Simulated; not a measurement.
# Band structure of TiS₂

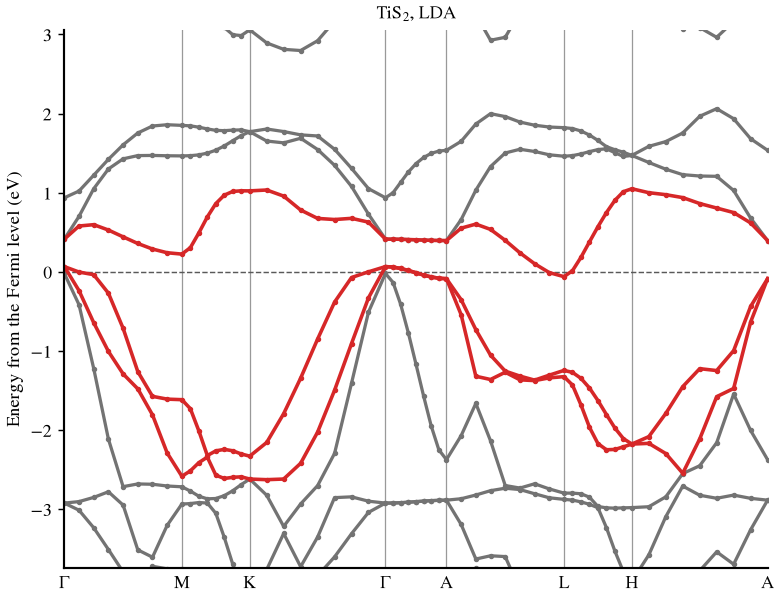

TiS₂, trigonal, space group P3̄m1 (No. 164), with a = 3.412 Å and c = 5.695 Å. The plot shows bands calculated with the LDA functional (a plane-wave cutoff of 1143 eV and 15 × 15 × 8 k-points). Dots are the computed points. Zero is the Fermi level.

There is no gap: three bands pass through the Fermi level on the path. The bands overlap by only 0.13 eV, and LDA tends to make gaps too small, so the real material may have a small gap. The lowest of them runs from −2.63 eV between K and Γ (about 13 % of the way from K) to 0.07 eV at Γ. Another, higher up, runs from −2.33 eV at K to 0.07 eV at Γ.

What the underlying runs cost (LDA, TiS2, 3 atoms, k-mesh 15×15×8, cutoff 1142.9 eV), all on 4 threads of Arm Neoverse V2, shared host:

| run | dense mesh | wall time |
| --- | --- | --- |
| SCF | – | 10 s |
| SCF, dense-mesh levels and bands, from a saved state | 18×18×8 | 19 s |
